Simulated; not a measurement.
# SrSi2Ag2: a Sr atom hops into a vacancy

One Sr atom is taken out of a 2×2×1 supercell of SrSi2Ag2. How high is the barrier for its neighbour Sr19, 4.32 Å away, to move into the hole? The program relaxes both ends, then the band.

All numbers below are computed with an electronic-structure code (DFT PBE, plane waves, PAW, scalar-relativistic, no spin polarisation).

## (1) The structure to begin with

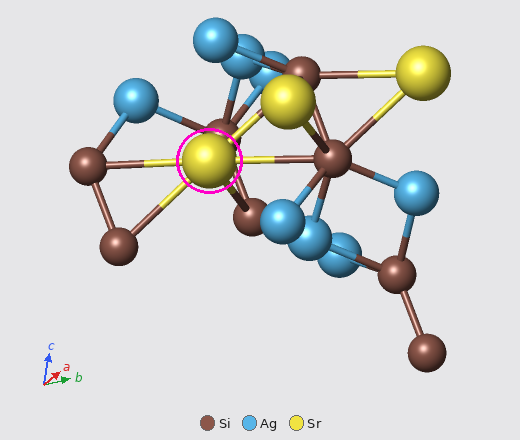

Start, viewed from a free direction; silicon brown, silver blue, strontium yellow. Each atom of the cell is drawn once, at its copy nearest the ringed atom. Ringed: Sr19.

The empty site lies at (8.67, 4.36, 0.00) Å, and Sr19 starts at (4.36, 4.35, -0.02) Å. All atoms were shaken by about 0.02 Å to break the symmetry.

Its coordinates follow in the input file.

## (2) The band

crystal.atoms is the first end and neb.final_atoms the second, which differs in Sr19 alone.

input.yaml

```yaml
crystal:
  lattice:
    - [0.0, 8.710648, 0.0]
    - [8.710648, 0.0, 0.0]
    - [2.177662, 2.177662, -5.210479]
  atoms:
    - { symbol: Si, position: [0.195137, 0.1959269, 0.21671721] }
    - { symbol: Si, position: [0.30636659, 0.30928123, 0.77290386] }
    - { symbol: Ag, position: [0.37732906, 0.12678313, 0.49381856] }
    - { symbol: Ag, position: [0.1259335, 0.37206673, 0.50056228] }
    - { symbol: Sr, position: [-0.00234186, 0.00346604, -0.00239149] }
    - { symbol: Si, position: [0.19279761, 0.69239538, 0.21997232] }
    - { symbol: Si, position: [0.30607564, 0.80325049, 0.78092683] }
    - { symbol: Ag, position: [0.37273666, 0.62267599, 0.50087391] }
    - { symbol: Ag, position: [0.12941626, 0.87244567, 0.49340957] }
    - { symbol: Sr, position: [0.00125331, 0.50028652, -0.00501576] }
    - { symbol: Si, position: [0.69438092, 0.19563476, 0.22044071] }
    - { symbol: Si, position: [0.81026968, 0.30302201, 0.78477864] }
    - { symbol: Ag, position: [0.87304772, 0.12275566, 0.50327981] }
    - { symbol: Ag, position: [0.62469655, 0.37696957, 0.49991601] }
    - { symbol: Si, position: [0.69146961, 0.69750142, 0.22781695] }
    - { symbol: Si, position: [0.80498186, 0.81253151, 0.77059724] }
    - { symbol: Ag, position: [0.87547038, 0.62509224, 0.50081725] }
    - { symbol: Ag, position: [0.6240685, 0.8711657, 0.50016114] }
    - { symbol: Sr, position: [0.49906007, 0.49953239, 0.00301544] }
kpoints:
  mp_grid: { grid: [2, 2, 3] }
magnetization:
  spin_polarized: false
scf:
  occupations: { method: fermi_dirac, width: 0.1 }
hamiltonian:
  pseudopotentials: { kind: paw }
  xc: pbe
basis:
  ecutwfc: 420
neb:
  images: 3
  relax_end_points: true
  climbing: true
  f_tol: 0.05
  max_iterations: 40
  order_check: false
  final_atoms:
    - { symbol: Si, position: [0.195137, 0.1959269, 0.21671721] }
    - { symbol: Si, position: [0.30636659, 0.30928123, 0.77290386] }
    - { symbol: Ag, position: [0.37732906, 0.12678313, 0.49381856] }
    - { symbol: Ag, position: [0.1259335, 0.37206673, 0.50056228] }
    - { symbol: Sr, position: [-0.00234186, 0.00346604, -0.00239149] }
    - { symbol: Si, position: [0.19279761, 0.69239538, 0.21997232] }
    - { symbol: Si, position: [0.30607564, 0.80325049, 0.78092683] }
    - { symbol: Ag, position: [0.37273666, 0.62267599, 0.50087391] }
    - { symbol: Ag, position: [0.12941626, 0.87244567, 0.49340957] }
    - { symbol: Sr, position: [0.00125331, 0.50028652, -0.00501576] }
    - { symbol: Si, position: [0.69438092, 0.19563476, 0.22044071] }
    - { symbol: Si, position: [0.81026968, 0.30302201, 0.78477864] }
    - { symbol: Ag, position: [0.87304772, 0.12275566, 0.50327981] }
    - { symbol: Ag, position: [0.62469655, 0.37696957, 0.49991601] }
    - { symbol: Si, position: [0.69146961, 0.69750142, 0.22781695] }
    - { symbol: Si, position: [0.80498186, 0.81253151, 0.77059724] }
    - { symbol: Ag, position: [0.87547038, 0.62509224, 0.50081725] }
    - { symbol: Ag, position: [0.6240685, 0.8711657, 0.50016114] }
    - { symbol: Sr, position: [0.50120382, 0.99587829, -0.00063046] }
```

Command:

```
$ dft run input.yaml --threads 4 --pin off --max-ram 8192MiB --backend cpu --events-out ev --progress --plain --runs-dir out
```

The program printed, cut to the lines that bear on the results:

```text
Warning: neb: disabling space-group detection — the band's intermediate images generally break the endpoint symmetry, so no spatial operation reduces the k-mesh or symmetrises the density, except that a semilocal band can use its path's symmetry ahead of convergence; time reversal is [...]
Warning: RAYON_NUM_THREADS=4 ignored (pool sized by the plan → 4); use --threads N
[...]
Pseudopotentials: kind: paw
Pseudopotential: Si, paw, valence charge 4, recommended cutoff 420 eV (normal), Si.paw
Pseudopotential: Ag, paw, valence charge 19, recommended cutoff 420 eV (normal), Ag.paw
Pseudopotential: Sr, paw, valence charge 10, recommended cutoff 420 eV (normal), Sr.paw
Functional definition: PBE
[...]
parallel-image band execution: 3 concurrent image workers
NEB image 0
Crystal: 19 atoms, lattice volume = 395.347 Å³
Basis set: ecut = 420 eV, 7715 PW (Γ), exchange–correlation on 120×120×90 points (8 copies of the dense FFT grid, shifted against one another)
Bands: 129, of which v1, the nominal top of the filled ones, is band 107 counted from 1 (106 counted from 0)
Symmetry: 1 space group operations
k-points: 8 of 12 (time reversal used)
[...]
SCF iter   1: F=—  HF=-76445.782135 eV  |F-HF|=—  |Δ(HF+E_count)|=         —  Δρ=1.62e-3  dr2=1.44e-2  ethr=1.77e-3  ⟨swp⟩=8.0  Hψ=4536  notcnv=0  defer=34
[...]
NSCF: frozen V_eff on 8 k-points
NEB image 4
[...]
NSCF: frozen V_eff on 8 k-points
NEB end point (image 0): max|allowed force component| = 6.888e-1 eV/Å (the criterion of neb.relax_end_points is 1.000e-2)
NEB end point (image 4): max|allowed force component| = 5.436e-1 eV/Å (the criterion of neb.relax_end_points is 1.000e-2)
NEB image 0, for its relaxation
[...]
NEB image 0, for its relaxation
[...]
NEB image 0, for its relaxation
[...]
NEB image 0, for its relaxation
[...]
NEB image 0
[...]
NSCF: frozen V_eff on 8 k-points
NEB end point (image 0): relaxed in 23 SCF iterations, 0.146209 eV lower, largest move of an atom 0.103 Å; not tested for a saddle point
NEB image 4, for its relaxation
[...]
SCF iter   1: F=—  HF=-76445.814132 eV  |F-HF|=—  |Δ(HF+E_count)|=         —  Δρ=3.52e-6  dr2=6.52e-8  ethr=3.01e-11  ⟨swp⟩=1.5  Hψ=2892  notcnv=0
[...]
```

## (3) The log goes on

The log, continued, cut to the lines that bear on the results:

```text
SCF iter   2: F=-76445.814113 eV  HF=-76445.814113 eV  |F-HF|=3.70e-8  |Δ(HF+E_count)|=   1.93e-5  Δρ=3.04e-6  dr2=4.77e-8  ethr=3.01e-11  ⟨swp⟩=4.9  Hψ=3341  notcnv=0
[...]
NEB image 4, for its relaxation
[...]
NEB image 4, for its relaxation
[...]
NEB image 4, for its relaxation
[...]
NEB image 4
[...]
NSCF: frozen V_eff on 8 k-points
NEB end point (image 4): relaxed in 21 SCF iterations, 0.120587 eV lower, largest move of an atom 0.088 Å; not tested for a saddle point
NEB image 1
[...]
NEB image 2
[...]
NEB image 3
[...]
NEB iter   1: max|band force component| = 3.599e0 eV/Å  barrier→ = 6.5583 eV  barrier← = 6.5583 eV  Δτ_max = 0.2000 Å  (42 SCF iters)
[...]
NEB iter   2: max|band force component| = 1.289e0 eV/Å  barrier→ = 3.8657 eV  barrier← = 3.8657 eV  Δτ_max = 0.1808 Å  (24 SCF iters)
NEB image 1
[...]
SCF iter   7: F=-76444.307753 eV  HF=-76444.307753 eV  |F-HF|=4.77e-8  |Δ(HF+E_count)|=   3.71e-7  Δρ=5.11e-6  dr2=6.93e-8  ethr=4.67e-11  ⟨swp⟩=3.4  Hψ=4560  notcnv=0
[...]
NEB image 2
[...]
```

## (4) More of the same log

Output, continued, cut to the lines that bear on the results:

```text
SCF iter   1: F=—  HF=-76442.976174 eV  |F-HF|=—  |Δ(HF+E_count)|=         —  Δρ=9.74e-3  dr2=7.83e-1  ethr=3.70e-4  ⟨swp⟩=3.6  Hψ=4324  notcnv=0
[...]
NEB image 3
[...]
NEB iter   3: max|band force component| = 5.105e-1 eV/Å  barrier→ = 3.1290 eV  barrier← = 3.1290 eV  Δτ_max = 0.2000 Å  (22 SCF iters)
[...]
NEB iter   6: max|band force component| = 2.850e-2 eV/Å  barrier→ = 2.7776 eV  barrier← = 2.7776 eV  CI = image 2  Δτ_max = 0.0258 Å  (19 SCF iters)
[...]
NEB iter   7: max|band force component| = 4.722e-2 eV/Å  barrier→ = 2.7761 eV  barrier← = 2.7761 eV  CI = image 2  Δτ_max = 0.0000 Å  (7 SCF iters)
SCF converged after 7 iterations
Free energy (F): -76443.158611 eV
[...]
E sigma→0 (E₀):  -76443.047692 eV
Entropy (-TS):   -0.221838 eV (-11.676 meV/atom)
Fermi energy:    10.710418 eV
[...]
--- Forces (eV/Å), atoms counted from 1 ---
[...]
    - { symbol: Ag, position: [0.16120039700719163, 0.8893670177495537, 0.41921035568181964] }
    - { symbol: Sr, position: [0.0004600021396475916, 0.47904002824001823, 0.0073412932414535755] }
    - { symbol: Si, position: [0.6871287593302563, 0.2052436020614471, 0.21384971907763622] }
    - { symbol: Si, position: [0.8041054328538559, 0.2995795054088328, 0.7708763387171613] }
    - { symbol: Ag, position: [0.8540815897572868, 0.11163262389906442, 0.51395940183053] }
    - { symbol: Ag, position: [0.6228428424354189, 0.376410125298206, 0.49267756083607656] }
    - { symbol: Si, position: [0.7451682625862094, 0.6883520028007982, 0.22876842330898342] }
    - { symbol: Si, position: [0.8701387859979053, 0.8111766140356265, 0.7692347543742145] }
    - { symbol: Ag, position: [0.8392818461246695, 0.6107481930978564, 0.578610214976026] }
    - { symbol: Ag, position: [0.6058723924182495, 0.8999624110912531, 0.3946626065447549] }
    - { symbol: Sr, position: [0.5002675345636446, 0.7501863276103289, -0.001280733204145503] }
```

Wall time 10 min (4 threads of Arm Neoverse N1, shared host); peak memory 2.3 GiB.

## (5) What the band shows

Images 0 and 4 are the ends. Energies count from image 0; the path length is the program's own measure over all atoms.

| image | path (Å) | energy (eV) | Sr19 x y z (Å) | band force (eV/Å) |
| --- | --- | --- | --- | --- |
| 0 | 0.000 | 0.0000 | 4.35 4.35 0.00 | - |
| 1 | 1.353 | 1.5555 | 5.28 4.39 0.00 | 0.047 |
| 2* | 2.721 | 2.7761 | 6.53 4.35 0.01 | 0.018 |
| 3 | 4.088 | 1.5557 | 7.78 4.32 0.01 | 0.045 |
| 4 | 5.440 | 0.0000 | 8.71 4.35 0.01 | - |

The star marks the climbing image.

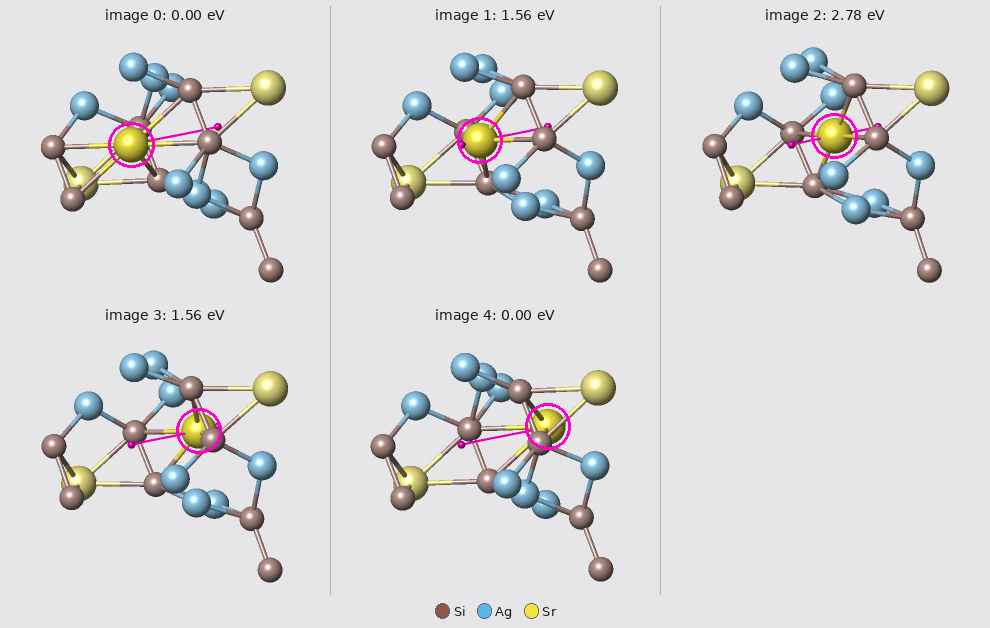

The images of the last band, seen from a free direction. Ringed: Sr19. The magenta line is the track of the ringed atom over the whole band, with dots at its ends. Each atom of the cell is drawn once, at its copy nearest the ringed atom; the others are paled. Sticks join atoms closer than a bonding distance in each image.

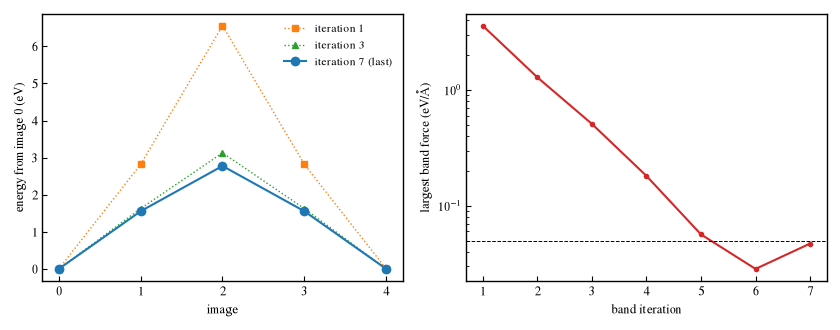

Left: energy of each image for early iterations and the last one (lines only join the points; early values far above the last band run off the scale). Right: the largest band force by iteration, with the threshold dashed.

The top of the band by iteration:

| iteration | highest image above image 0 (eV) | largest band force (eV/Å) |
| --- | --- | --- |
| 1 | 6.5583 | 3.599 |
| 2 | 3.8657 | 1.289 |
| 3 | 3.1290 | 0.510 |
| 4 | 2.8388 | 0.181 |
| 5 | 2.7823 | 0.057 |
| 6 | 2.7776 | 0.029 |
| 7 | 2.7761 | 0.047 |

Positions of all images (Å):

```xyz
19
Lattice="0.000 8.711 0.000 8.711 0.000 0.000 2.178 2.178 -5.210" Properties=species:S:1:pos:R:3 pbc="T T T" image=0 dE=0.0000
Si    2.169    2.178   -1.157
Si    4.354    4.362   -4.044
Ag    2.133    4.398   -2.601
Ag    4.331    2.200   -2.601
Sr   -0.001   -0.001    0.005
Si    6.534    2.179   -1.196
Si    8.726    4.370   -4.078
Ag    6.585    4.375   -2.582
Ag    8.731    2.229   -2.582
Sr    4.354   -0.001    0.005
Si    2.162    6.517   -1.123
Si    4.352    8.707   -4.005
Ag    2.156    8.657   -2.619
Ag    4.302    6.511   -2.619
Si    6.533    6.524   -1.157
Si    8.717    8.709   -4.044
Ag    6.555    8.686   -2.600
Ag    8.754    6.489   -2.601
Sr    4.355    4.354    0.005
19
Lattice="0.000 8.711 0.000 8.711 0.000 0.000 2.178 2.178 -5.210" Properties=species:S:1:pos:R:3 pbc="T T T" image=1 dE=1.5555
Si    2.218    2.184   -1.186
Si    4.312    4.429   -4.091
Ag    2.211    4.371   -2.608
Ag    4.402    2.280   -2.557
Sr    0.106   -0.017    0.023
Si    6.530    1.883   -1.170
Si    8.796    4.108   -4.039
Ag    6.533    4.557   -2.913
Ag    8.676    2.305   -2.339
Sr    4.253    0.017   -0.045
Si    2.248    6.451   -1.106
Si    4.314    8.702   -4.011
Ag    2.095    8.553   -2.676
Ag    4.348    6.519   -2.603
Si    6.536    6.823   -1.192
Si    8.738    9.075   -4.044
Ag    6.557    8.671   -2.837
Ag    8.729    6.149   -2.194
Sr    5.283    4.388    0.000
19
Lattice="0.000 8.711 0.000 8.711 0.000 0.000 2.178 2.178 -5.210" Properties=species:S:1:pos:R:3 pbc="T T T" image=2 dE=2.7761
Si    2.241    2.204   -1.184
Si    4.276    4.436   -4.086
Ag    2.178    4.389   -2.634
Ag    4.438    2.328   -2.523
Sr    0.163   -0.021    0.048
Si    6.499    1.634   -1.192
Si    8.746    3.897   -4.008
Ag    6.541    4.748   -3.142
Ag    8.660    2.317   -2.184
Sr    4.189    0.020   -0.038
Si    2.253    6.451   -1.114
Si    4.288    8.683   -4.017
Ag    2.092    8.559   -2.678
Ag    4.352    6.498   -2.567
Si    6.494    6.989   -1.192
Si    8.741    9.255   -4.008
Ag    6.580    8.571   -3.015
Ag    8.699    6.137   -2.056
Sr    6.532    4.355    0.007
19
Lattice="0.000 8.711 0.000 8.711 0.000 0.000 2.178 2.178 -5.210" Properties=species:S:1:pos:R:3 pbc="T T T" image=3 dE=1.5557
Si    2.216    2.185   -1.189
Si    4.282    4.436   -4.094
Ag    2.182    4.368   -2.598
Ag    4.434    2.334   -2.524
Sr    0.099   -0.018    0.055
Si    6.502    1.812   -1.156
Si    8.704    4.064   -4.008
Ag    6.511    4.737   -3.005
Ag    8.683    2.217   -2.362
Sr    4.246    0.015   -0.013
Si    2.218    6.458   -1.109
Si    4.312    8.703   -4.014
Ag    2.128    8.607   -2.643
Ag    4.319    6.516   -2.592
Si    6.444    6.779   -1.161
Si    8.710    9.004   -4.030
Ag    6.564    8.582   -2.860
Ag    8.707    6.329   -2.287
Sr    7.780    4.321    0.011
19
Lattice="0.000 8.711 0.000 8.711 0.000 0.000 2.178 2.178 -5.210" Properties=species:S:1:pos:R:3 pbc="T T T" image=4 dE=0.0000
Si    2.177    2.180   -1.195
Si    4.369    4.371   -4.077
Ag    2.227    4.376   -2.581
Ag    4.374    2.230   -2.581
Sr   -0.003    0.000    0.006
Si    6.523    2.178   -1.156
Si    8.707    4.363   -4.043
Ag    6.487    4.398   -2.599
Ag    8.685    2.201   -2.599
Sr    4.353    0.000    0.006
Si    2.176    6.524   -1.156
Si    4.360    8.710   -4.043
Ag    2.198    8.687   -2.599
Ag    4.396    6.489   -2.599
Si    6.514    6.516   -1.122
Si    8.706    8.708   -4.004
Ag    6.509    8.658   -2.618
Ag    8.656    6.511   -2.618
Sr    8.708    4.355    0.006
```

## (6) Outcome

```
                    quantity                                                                   value
      relaxation of the ends  0.146 eV lower, moves up to 0.10 Å; 0.121 eV lower, moves up to 0.09 Å
            barrier forwards                                                                 2.78 eV
           barrier backwards                                                                 2.78 eV
second end relative to first                                                                0.000 eV
               highest image                                                   2 of 0 to 4, climbing
             band iterations                                                                       7
```

**Reading.** Along this path the system climbs 2.78 eV from the first end (107 kT at 300 K), which at an assumed attempt frequency of 10^13 s⁻¹ means a rate near 10^-34 s⁻¹. The ends differ by 1 meV at most, as they were set up to be equivalent. The input switches the test of curvatures off, so the top was not shown to be a first-order saddle. In 19 atoms the vacancy feels its images, and neither cell size nor mesh was tested.
